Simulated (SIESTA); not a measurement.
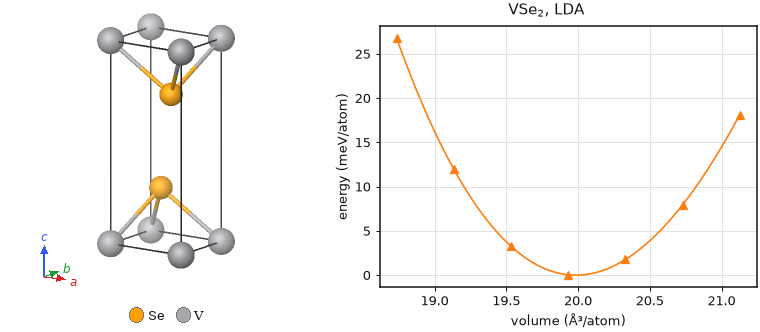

How it was computed, with SIESTA 5.4.2: DFT in numerical atomic orbitals with pseudopotentials, collinear spins; energies at scaled volumes of the given cell, shape and fractions fixed, counted from the fit's minimum, third-order Birch-Murnaghan fit. Level: LDA, collinear spin.

k mesh 6×6×4; occupations Fermi–Dirac; smearing width 0.05 eV; potentials PseudoDojo 0.4 standard, converted to PSML; program settings basis DZP, mesh cutoff 800 Ry.

Cell as given: a = 3.355 Å, b = 3.355 Å, c = 6.134 Å, α = 90.00°, β = 90.00°, γ = 120.00°; 3 atoms.

Figure. Energy against volume for VSe₂, space group P-3m1 (No. 164). The conventional cell is drawn beside the plot.

A third-order Birch–Murnaghan fit gives V0 = 19.98 Å³/atom, B0 = 98.1 GPa and B′ = 4.2. The energy is 26.78 meV/atom at volume 18.74 Å³/atom and 18.13 meV/atom at 21.13 Å³/atom; the lowest computed point is at volume 19.93 Å³/atom (0.05 meV/atom), in a single well.

Limits of the calculation: shape and atomic fractions are frozen while scaling, which makes layered, chain and framework solids too stiff.

Timing: the LDA equation of state behind this (3 atoms in its input) needed 24 min (wall time) on one thread of Intel Xeon Platinum 8259CL (Skylake/Cascade Lake). The host was shared, so the time is rough.
